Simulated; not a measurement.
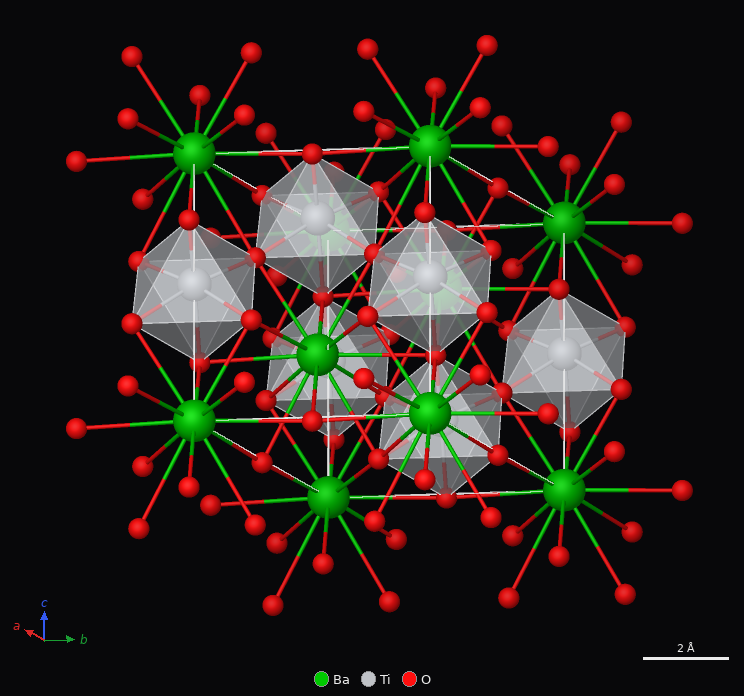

The crystal in a polyhedral representation, seen from a general direction. One conventional unit cell is framed, with atoms on its boundary repeated. A few atoms beyond the faces are included.

BaTiO3, space group R3m (No. 160), a = 5.61 Å, b = 5.61 Å, c = 6.90 Å, α = 90.00°, β = 90.00°, γ = 120.00°.

Computational set-up: unnamed code, DFT LDA, scalar-relativistic, plane waves, PAW, E_cut = 420 eV, k-points about 0.26 Å⁻¹ apart, Gaussian smearing of 0.02 eV, no spin polarisation.

**Predict the gap.**

A semiconductor at this level, with a gap of 2.30 eV.

**Which way would the volume go on relaxing?**

The computed pressure is -3.0 GPa (stretched: it would shrink).

Starting structure: a structure listed in the Materials Project. Earlier steps of the study may have refined or changed the cell and positions. An electronic-structure calculation with the program was run on it.

Timing: the run behind this (5 atoms in its input) took 16 s of wall time on one thread of virtual AMD Turin (Zen 5), with a peak memory of 0.4 GiB. The host was shared with other jobs. The program was a development build.
